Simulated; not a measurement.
**Geometry relaxation of C$_{2}$H$_{6}$AlF**

C$_{2}$H$_{6}$AlF, computed with RKS PBE0-D4/def2-TZVP.

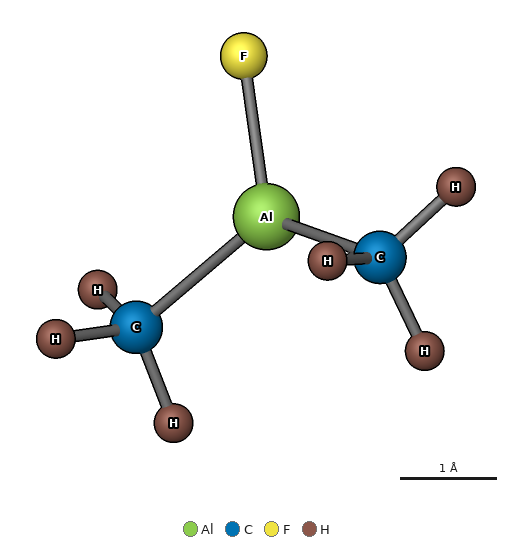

**Figure 1.** The structure as given in the input (ball-and-stick view, seen at a tilt). Sticks mark near contacts.

## The input
```yaml
crystal:
  periodic: [false, false, false]
  atoms:
    - {symbol: Al, position_ang: [-0.321899, -0.054014, -0.081811]}
    - {symbol: C, position_ang: [0.122376, -0.745995, 1.677108]}
    - {symbol: F, position_ang: [-1.836692, -0.578804, -0.708198]}
    - {symbol: C, position_ang: [0.394425, 1.550776, -0.907563]}
    - {symbol: H, position_ang: [-0.293892, -0.110763, 2.465924]}
    - {symbol: H, position_ang: [1.204635, -0.776924, 1.835608]}
    - {symbol: H, position_ang: [-0.267266, -1.755001, 1.835891]}
    - {symbol: H, position_ang: [0.008478, 2.450449, -0.416963]}
    - {symbol: H, position_ang: [0.133091, 1.623387, -1.966597]}
    - {symbol: H, position_ang: [1.485016, 1.592050, -0.828801]}
basis:
  gaussian: {orbitals: def2-TZVP}
hamiltonian: {xc: pbe0, dispersion: d4}
relax: {f_tol: 0.005, max_steps: 200}
```

Command:
```bash
dft run in.yaml --threads 8 --pin off --events-out ev --progress --plain --max-ram 19148MiB
```

## Output
```
Functional definition: PBE0
  name "PBE0"
  cite "Adamo & Barone, J. Chem. Phys. 110, 6158 (1999) doi:10.1063/1.478522"
  cite "Perdew, Burke & Ernzerhof, Phys. Rev. Lett. 77, 3865 (1996) doi:10.1103/PhysRevLett.77.3865"
  parent pbe
  parameter a = 0.25
  parameter kappa = 0.804
  parameter beta = 0.06672455060314922
  exchange = (1 - a)*pbe_x(kappa = kappa, mu = beta*pi^2/3) + a*exact_x
  correlation = pbe_c(beta = beta)
1059 factors; their error is unknown
mean field evaluation 1: about -11469.7763 eV, gradient 7.7e1 eV
mean field evaluation 2: about -11464.2702 eV, gradient 9.1e1 eV
mean field evaluation 4: about -11481.9654 eV, gradient 4.4e0 eV
mean field evaluation 8: about -11482.0163 eV, gradient 4.0e-2 eV
mean field -11482.01628757 eV, -421.9563157779 hartree, gradient 4.4e-5 eV, S^2 0.000000; 0 other end points of the search recorded, 0 dependent functions left out
the calculation of the forces begins
reference -11482.01632007 eV, -421.9563169725 hartree; 20, 20 occupied and 146, 146 virtual orbitals, 1059 factors
relax step   1: F+E_penalty+E_count = -11482.13740779 eV  Δ(F+E_penalty+E_count) = +0.000e0 eV  max|allowed force component| = 1.843e0 eV/Å  Δτ_max = 0.0000 Å  (26 SCF iters, accepted)
these checks for a lower state are left out or cut short: starts, cluster_reference, orbital_swaps, neighbouring_geometries, increment
1059 factors; their error is unknown
mean field evaluation 16: about -11481.7984 eV, gradient 1.1e1 eV
mean field -11482.07090848 eV, -421.9583230594 hartree, gradient 9.7e-6 eV, S^2 0.000000; 0 other end points of the search recorded, 0 dependent functions left out
the calculation of the forces begins
reference -11482.07094117 eV, -421.9583242609 hartree; 20, 20 occupied and 146, 146 virtual orbitals, 1059 factors
relax step   2: F+E_penalty+E_count = -11482.19125017 eV  Δ(F+E_penalty+E_count) = -5.384e-2 eV  max|allowed force component| = 1.118e0 eV/Å  Δτ_max = 0.1944 Å  (34 SCF iters, accepted)
these checks for a lower state are left out or cut short: starts, cluster_reference, orbital_swaps, neighbouring_geometries, increment
1059 factors; their error is unknown
mean field -11482.11857014 eV, -421.9600745930 hartree, gradient 6.4e-6 eV, S^2 0.000000; 0 other end points of the search recorded, 0 dependent functions left out
the calculation of the forces begins
reference -11482.11860290 eV, -421.9600757972 hartree; 20, 20 occupied and 146, 146 virtual orbitals, 1059 factors
relax step   3: F+E_penalty+E_count = -11482.23934488 eV  Δ(F+E_penalty+E_count) = -4.809e-2 eV  max|allowed force component| = 6.717e-1 eV/Å  Δτ_max = 0.0402 Å  (30 SCF iters, accepted)
these checks for a lower state are left out or cut short: starts, cluster_reference, orbital_swaps, neighbouring_geometries, increment
1059 factors; their error is unknown
mean field evaluation 32: about -11482.1222 eV, gradient 1.2e-2 eV
mean field -11482.13653097 eV, -421.9607346414 hartree, gradient 8.3e-6 eV, S^2 0.000000; 0 other end points of the search recorded, 0 dependent functions left out
the calculation of the forces begins
reference -11482.13656377 eV, -421.9607358467 hartree; 20, 20 occupied and 146, 146 virtual orbitals, 1059 factors
relax step   4: F+E_penalty+E_count = -11482.25778769 eV  Δ(F+E_penalty+E_count) = -1.844e-2 eV  max|allowed force component| = 1.741e-1 eV/Å  Δτ_max = 0.0279 Å  (29 SCF iters, accepted)
these checks for a lower state are left out or cut short: starts, cluster_reference, orbital_swaps, neighbouring_geometries, increment
1059 factors; their error is unknown
mean field -11482.13861473 eV, -421.9608112183 hartree, gradient 1.0e-5 eV, S^2 0.000000; 0 other end points of the search recorded, 0 dependent functions left out
the calculation of the forces begins
reference -11482.13864752 eV, -421.9608124233 hartree; 20, 20 occupied and 146, 146 virtual orbitals, 1059 factors
relax step   5: F+E_penalty+E_count = -11482.25994587 eV  Δ(F+E_penalty+E_count) = -2.158e-3 eV  max|allowed force component| = 8.777e-2 eV/Å  Δτ_max = 0.0049 Å  (31 SCF iters, accepted)
these checks for a lower state are left out or cut short: starts, cluster_reference, orbital_swaps, neighbouring_geometries, increment
1059 factors; their error is unknown
mean field -11482.13936738 eV, -421.9608388775 hartree, gradient 1.0e-5 eV, S^2 0.000000; 0 other end points of the search recorded, 0 dependent functions left out
the calculation of the forces begins
reference -11482.13940015 eV, -421.9608400820 hartree; 20, 20 occupied and 146, 146 virtual orbitals, 1059 factors
relax step   6: F+E_penalty+E_count = -11482.26075826 eV  Δ(F+E_penalty+E_count) = -8.124e-4 eV  max|allowed force component| = 5.546e-3 eV/Å  Δτ_max = 0.0097 Å  (29 SCF iters, accepted)
these checks for a lower state are left out or cut short: starts, cluster_reference, orbital_swaps, neighbouring_geometries, increment
1059 factors; their error is unknown
mean field -11482.13935957 eV, -421.9608385907 hartree, gradient 2.3e-5 eV, S^2 0.000000; 0 other end points of the search recorded, 0 dependent functions left out
the calculation of the forces begins
reference -11482.13939234 eV, -421.9608397950 hartree; 20, 20 occupied and 146, 146 virtual orbitals, 1059 factors
relax step   7: F+E_penalty+E_count = -11482.26078170 eV  Δ(F+E_penalty+E_count) = -2.344e-5 eV  max|allowed force component| = 3.702e-3 eV/Å  Δτ_max = 0.0033 Å  (21 SCF iters, accepted)
1059 factors; their error is unknown
mean field evaluation 64: about -11482.1247 eV, gradient 2.7e-1 eV
```

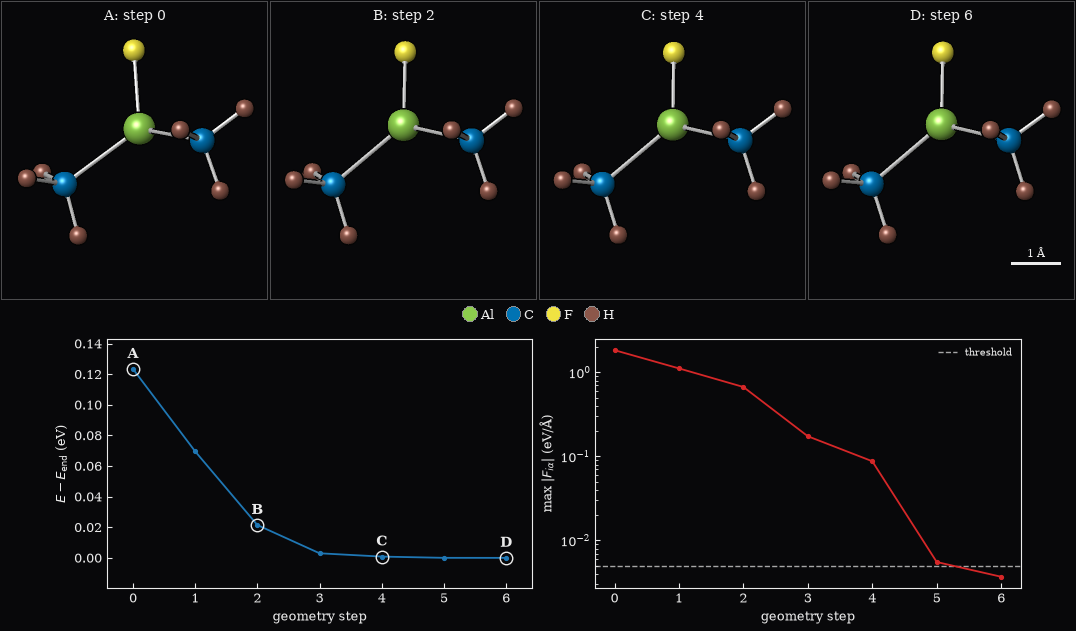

**Figure 2.** Frames of the relaxation (ball-and-stick view, seen at a tilt) above the curves, on which the letters mark them (the first geometry is step 0 here and step 1 in the log).

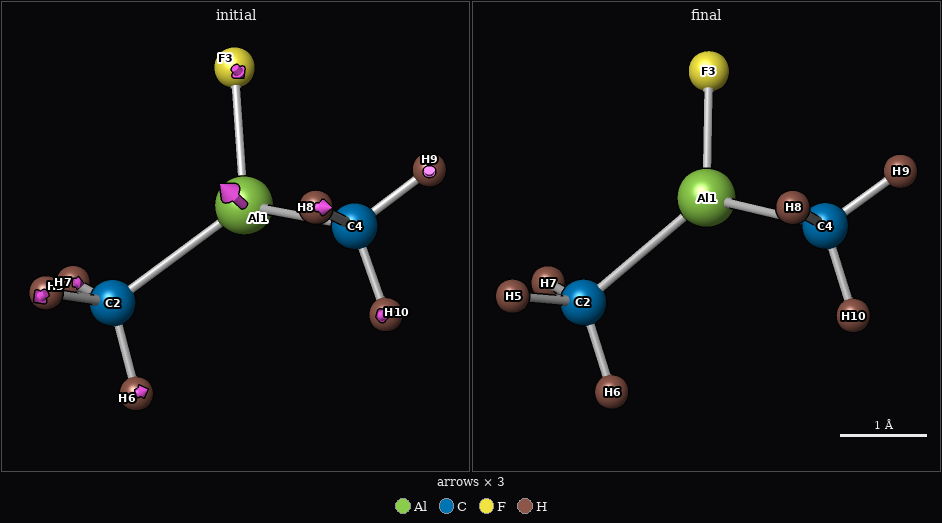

**Figure 3.** Before (left) and after (right) the relaxation, at one scale (ball-and-stick view, seen at a tilt). The pink arrows give the displacements, magnified 3 times. After 6 geometry steps the energy has fallen by 0.123 eV. Largest force component: 1.8 eV/Å at the start, 0.0037 eV/Å at the end. The atom that moves furthest after the best rigid fit is Al1 (0.17 Å). Largest moves by element: Al 0.17 Å, H 0.08 Å, F 0.07 Å, C 0.01 Å. Among the contacts that change: Al1–F3 1.721 → 1.659 Å. (Atoms are counted from 1 in the order of the input.)

```
mean field -11482.13935957 eV, -421.9608385907 hartree, gradient 2.5e-5 eV, S^2 0.000000; 1 other end points of the search recorded, 0 dependent functions left out
the calculation of the forces begins
reference -11482.13939234 eV, -421.9608397949 hartree; 20, 20 occupied and 146, 146 virtual orbitals, 1059 factors
Total energy: -11482.26081447 eV, -421.9653019759 hartree
Atom 0 at    -0.443709     0.045117    -0.006660 Å, force    -0.001852    -0.000904    -0.000968 eV/Å
Atom 1 at     0.117646    -0.740405     1.679029 Å, force     0.003311    -0.002096     0.001612 eV/Å
Atom 2 at    -1.781900    -0.613355    -0.732568 Å, force    -0.003185    -0.000836    -0.001096 eV/Å
Atom 3 at     0.389207     1.554014    -0.902868 Å, force     0.003702     0.001022    -0.001854 eV/Å
Atom 4 at    -0.277023    -0.161147     2.521280 Å, force    -0.000673     0.000510    -0.000110 eV/Å
Atom 5 at     1.206149    -0.746975     1.785458 Å, force    -0.000564     0.001480    -0.001020 eV/Å
Atom 6 at    -0.246430    -1.764125     1.793853 Å, force     0.000476     0.001241     0.000246 eV/Å
Atom 7 at     0.037170     2.497474    -0.470846 Å, force    -0.000732     0.000015     0.000428 eV/Å
Atom 8 at     0.149759     1.578974    -1.968598 Å, force     0.000358     0.000331     0.001256 eV/Å
Atom 9 at     1.477403     1.545588    -0.793481 Å, force    -0.000840    -0.000764     0.001506 eV/Å
Dipole moment:     0.318089     0.157693     0.173588 e Å
```

## Trajectory as extended XYZ (Å, eV, eV/Å), 7 frames, from step=1 to step=7
```
10
Properties=species:S:1:pos:R:3:forces:R:3 step=1 energy=-11482.13741
Al   -0.3219   -0.0540   -0.0818   -1.8432   0.1808  -0.0360
C     0.1224   -0.7460    1.6771    0.3066  -0.3041  -0.1201
F    -1.8367   -0.5788   -0.7082    1.3452   0.2475   0.3627
C     0.3944    1.5508   -0.9076    0.3188  -0.1879  -0.2500
H    -0.2939   -0.1108    2.4659   -0.0550   0.0785  -0.1067
H     1.2046   -0.7769    1.8356    0.0029  -0.0096   0.0626
H    -0.2673   -1.7550    1.8359   -0.0053   0.0202   0.0019
H     0.0085    2.4504   -0.4170   -0.0747  -0.0898   0.0827
H     0.1331    1.6234   -1.9666   -0.0068   0.0050   0.0187
H     1.4850    1.5920   -0.8288    0.0115   0.0594  -0.0159
10
Properties=species:S:1:pos:R:3:forces:R:3 step=2 energy=-11482.19125
Al   -0.4345    0.0702    0.0167   -0.8593  -0.8901  -0.8823
C     0.1228   -0.7534    1.6934   -0.0470   0.1062  -0.0507
F    -1.7827   -0.6599   -0.7743    1.1181   0.6895   0.7309
C     0.3975    1.5659   -0.9166   -0.0644  -0.0319   0.1054
H    -0.2680   -0.1384    2.5113    0.0358  -0.0494   0.1208
H     1.2100   -0.7972    1.8177   -0.0650   0.0732  -0.0546
H    -0.2747   -1.7635    1.8233   -0.0416   0.0657  -0.0473
H     0.0424    2.4894   -0.4462    0.0549   0.1094  -0.0582
H     0.1252    1.6109   -1.9745   -0.0533  -0.0343   0.0651
H     1.4903    1.5712   -0.8462   -0.0781  -0.0384   0.0708
10
Properties=species:S:1:pos:R:3:forces:R:3 step=3 energy=-11482.23934
Al   -0.4280    0.0520    0.0011   -0.5205  -0.4323  -0.4393
C     0.1258   -0.7529    1.6898   -0.1391   0.1888  -0.1156
F    -1.7858   -0.6299   -0.7478    0.6717   0.3690   0.3989
C     0.3999    1.5622   -0.9154   -0.1709  -0.0763   0.1829
H    -0.2785   -0.1450    2.5093    0.0562  -0.0672   0.0310
H     1.2118   -0.7732    1.8081   -0.0018  -0.0060   0.0082
H    -0.2680   -1.7644    1.8074    0.0188  -0.0015   0.0037
H     0.0325    2.4877   -0.4538    0.0663   0.0165  -0.0633
H     0.1300    1.5944   -1.9729    0.0192   0.0015   0.0003
H     1.4885    1.5642   -0.8213   -0.0001   0.0074  -0.0068
10
Properties=species:S:1:pos:R:3:forces:R:3 step=4 energy=-11482.25779
Al   -0.4300    0.0408   -0.0090   -0.0228  -0.0027  -0.0048
C     0.1240   -0.7482    1.6846   -0.1457   0.1707  -0.1069
F    -1.7786   -0.6102   -0.7295    0.0637   0.0265   0.0303
C     0.3969    1.5579   -0.9104   -0.1741  -0.0694   0.1629
H    -0.2822   -0.1534    2.5132    0.0471  -0.0500  -0.0240
H     1.2098   -0.7548    1.7956    0.0400  -0.0436   0.0365
H    -0.2607   -1.7634    1.7947    0.0436  -0.0428   0.0298
H     0.0304    2.4909   -0.4629    0.0489  -0.0347  -0.0412
H     0.1356    1.5813   -1.9697    0.0509   0.0196  -0.0404
H     1.4831    1.5542   -0.8020    0.0483   0.0265  -0.0423
10
Properties=species:S:1:pos:R:3:forces:R:3 step=5 energy=-11482.25995
Al   -0.4337    0.0412   -0.0090    0.0075   0.0180   0.0167
C     0.1210   -0.7451    1.6822   -0.0730   0.0845  -0.0594
F    -1.7781   -0.6108   -0.7300    0.0056  -0.0025  -0.0016
C     0.3934    1.5562   -0.9075   -0.0878  -0.0406   0.0813
H    -0.2800   -0.1561    2.5158    0.0205  -0.0209  -0.0086
H     1.2076   -0.7541    1.7937    0.0277  -0.0211   0.0172
H    -0.2561   -1.7634    1.7954    0.0211  -0.0254   0.0152
H     0.0331    2.4930   -0.4656    0.0214  -0.0132  -0.0173
H     0.1403    1.5816   -1.9692    0.0253   0.0097  -0.0242
H     1.4806    1.5527   -0.8013    0.0316   0.0114  -0.0194
10
Properties=species:S:1:pos:R:3:forces:R:3 step=6 energy=-11482.26076
Al   -0.4422    0.0451   -0.0066    0.0005   0.0009   0.0009
C     0.1178   -0.7411    1.6798    0.0037   0.0047  -0.0048
F    -1.7805   -0.6135   -0.7325   -0.0011  -0.0001  -0.0003
C     0.3895    1.5547   -0.9036    0.0027  -0.0045   0.0055
H    -0.2772   -0.1614    2.5216   -0.0010   0.0024   0.0010
H     1.2061   -0.7493    1.7877   -0.0019   0.0015  -0.0023
H    -0.2482   -1.7641    1.7941    0.0001  -0.0039   0.0002
H     0.0371    2.4978   -0.4712   -0.0011   0.0014   0.0021
H     0.1480    1.5795   -1.9688    0.0005  -0.0003  -0.0038
H     1.4779    1.5475   -0.7961   -0.0024  -0.0019   0.0015
10
Properties=species:S:1:pos:R:3:forces:R:3 step=7 energy=-11482.26078
Al   -0.4437    0.0451   -0.0067   -0.0019  -0.0009  -0.0010
C     0.1176   -0.7404    1.6790    0.0033  -0.0021   0.0016
F    -1.7819   -0.6134   -0.7326   -0.0032  -0.0008  -0.0011
C     0.3892    1.5540   -0.9029    0.0037   0.0010  -0.0019
H    -0.2770   -0.1611    2.5213   -0.0007   0.0005  -0.0001
H     1.2061   -0.7470    1.7855   -0.0006   0.0015  -0.0010
H    -0.2464   -1.7641    1.7939    0.0005   0.0012   0.0002
H     0.0372    2.4975   -0.4708   -0.0007   0.0000   0.0004
H     0.1498    1.5790   -1.9686    0.0004   0.0003   0.0013
H     1.4774    1.5456   -0.7935   -0.0008  -0.0008   0.0015
```

## Results in brief

| quantity | value |
| --- | --- |
| outcome | converged |
| total energy | −11482.2608 eV |
| mean-field energy | −11482.1394 eV |
| dispersion energy | −0.1214 eV |
| SCF solution under orbital rotations | stable |
| largest force (length of the vector) at the end | 0.004 eV/Å |
| dipole moment | 1.90 D |
| hardware | 8 threads of Intel Xeon, 31 GiB of memory available, shared host |
| wall time | 4.3 s (CPU time 24 s) |
| peak memory | 0.52 GiB |
